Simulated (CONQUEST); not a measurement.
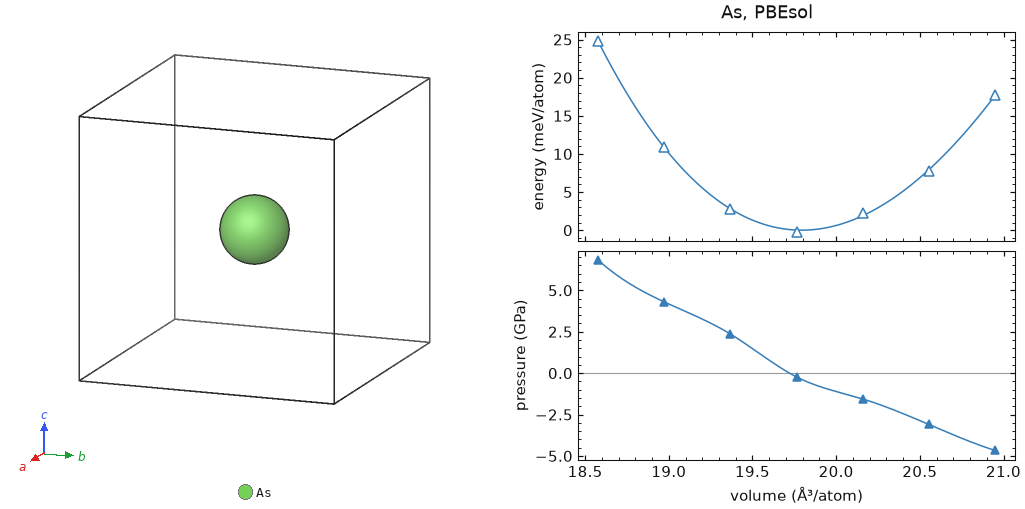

The picture above shows the energy and pressure against volume for As, space group Pm-3m (No. 221). The conventional cell is drawn beside the plot.

The given structure:
```
CELL_PARAMETERS angstrom
2.70368 0.00000 0.00000
0.00000 2.70368 0.00000
0.00000 0.00000 2.70368
ATOMIC_POSITIONS crystal
As 0.50000 0.50000 0.50000
```

How it was computed, with CONQUEST 1.3: DFT in numerical atomic orbitals with pseudopotentials, no spin polarisation; energies at scaled volumes of the given cell, shape and fractions fixed, counted from the fit's minimum, third-order Birch-Murnaghan fit. Level: PBEsol.

- k mesh: 10×10×10
- occupations: Fermi–Dirac
- smearing width: 0.05 eV
- potentials: PseudoDojo NC PBEsol
- program settings: basis DZP, grid points 32,32,32

> What equilibrium volume and bulk modulus follow from the curve?

A third-order Birch–Murnaghan fit gives V0 = 19.79 Å³/atom, B0 = 93.7 GPa and B′ = 4.9.

> Read off the course of the pressure.

It falls from 6.83 GPa at volume 18.58 Å³/atom to −4.67 GPa at 20.95 Å³/atom, and changes sign near 19.73 Å³/atom.

The PBEsol equation of state behind this needed 7 min of wall time on one thread of Intel Xeon Platinum 8259CL (Skylake/Cascade Lake). The host was shared with other jobs.
